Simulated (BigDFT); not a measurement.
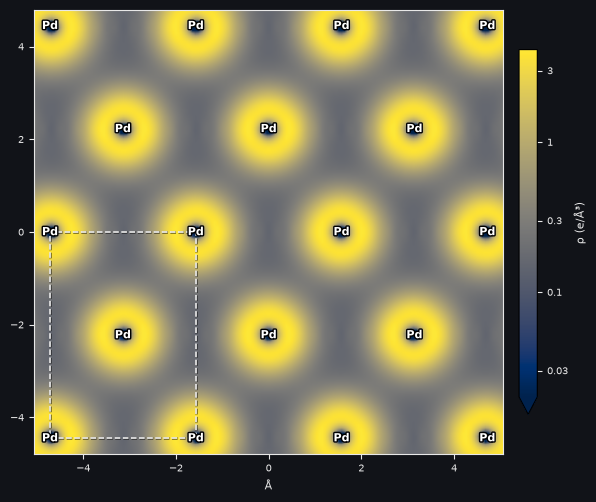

The picture shows: Pd. Valence charge density (pseudo) on the (101̄) plane of the conventional cell.

Space group Im-3m; a structure from a database of computed crystals, not necessarily the ambient phase; computed pressure about 3 GPa in this cell.

Theory: BigDFT, Kohn-Sham DFT of a periodic cell, PBE, GTH-PBE.

The density is the valence pseudo-density of a pseudopotential calculation; it isn't the true density close to the nuclei.

What do the fields say about this system?

The plane passes through Pd nuclei. Pd–Pd (2.72 Å): the density is about 0.29 e/Å³ at the midpoint. Between the atoms the lowest density in this plane is 0.15 e/Å³.

The PBE single point behind this took 4.4 min on one thread of Intel Xeon 6975P-C (Granite Rapids). Launch command: `OMP_NUM_THREADS=1 bigdft`. The host was shared, so the time is rough.
